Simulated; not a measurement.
# Which band structure is which?

ZnCl₂ and ZnBr₂ in single layers of one structure, both from a PBE calculation by the program. They differ in one element alone, Cl and Br, which stand in one column of the periodic table. Each panel has its zero at its own valence-band top.

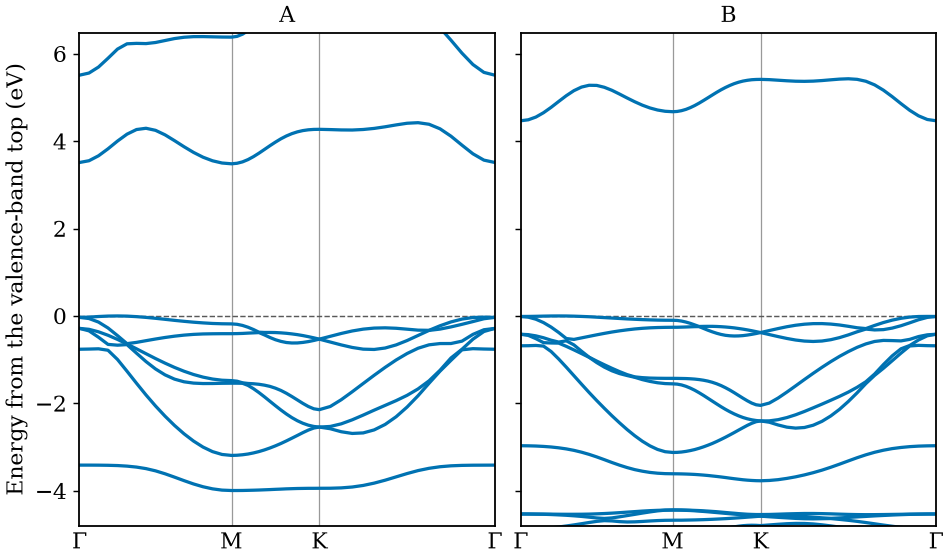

**Which panel shows which compound? The gap falls down the column in these runs.**

A is ZnBr₂ and B is ZnCl₂.

| compound | a (Å) | gap on the path (eV) | kind | valence top | conduction bottom |
| --- | --- | --- | --- | --- | --- |
| ZnCl₂ | 3.61 | 4.47 | indirect | between Γ and M (about 25 % of the way from Γ) | Γ |
| ZnBr₂ | 3.80 | 3.48 | indirect | between Γ and M (about 25 % of the way from Γ) | M |

Both gaps are indirect on this path. Spin–orbit coupling is left out, which matters most for the heaviest of them.

Run times and hardware (SCF and bands, PBE, 3 atoms, cutoff 420 eV), on shared hosts:

| formula | k-mesh | hardware | wall time |
| --- | --- | --- | --- |
| ZnCl2 | 9×9×1 | 4 threads of Intel Xeon Platinum 8488C (Sapphire Rapids) | 1.9 s |
| ZnBr2 | 7×7×1 | 4 threads of Arm Neoverse V1 | 1.8 s |
